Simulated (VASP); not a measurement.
# The band structure of HfO₂, by element

HfO₂, cubic, space group Fm3̄m (No. 225), with a = 5.115 Å. Calculated in VASP with the HSE06 functional (a plane-wave cutoff of 460 eV and 5 × 5 × 5 k-points). The size of the dots shows how much of each state lies on each element, as shares of the weight projected on atoms.

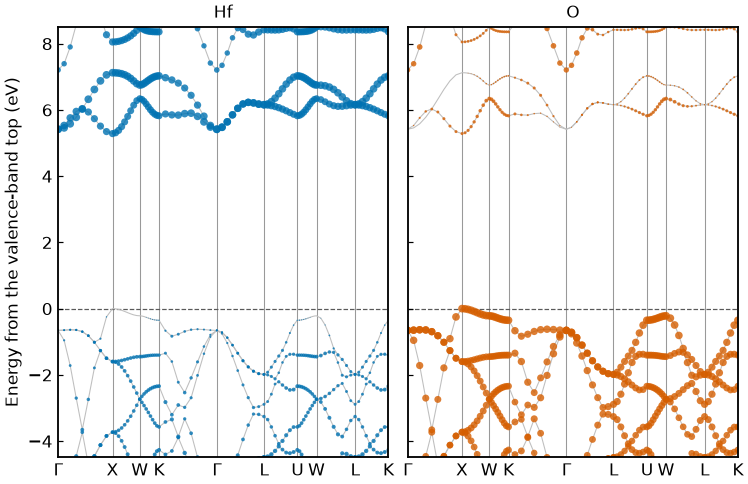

At the valence-band top, at X, nearly all of the weight lies on O. At the conduction-band bottom, at X, 85 % of the weight lies on Hf and 15 % on O. Both band edges lie at X on this path. The smallest gap on the path, 5.29 eV, is a vertical one to within 0.01 eV. No spin–orbit coupling is included, which for Hf changes the bands noticeably. Pure HfO₂ takes this form only at high temperature.

Run time: 7.1 min on 4 MPI ranks of Intel Xeon 6975P-C (Granite Rapids), shared host (VASP, SCF and bands, HSE06, HfO2, 3 atoms, k-mesh 5×5×5, cutoff 460 eV).
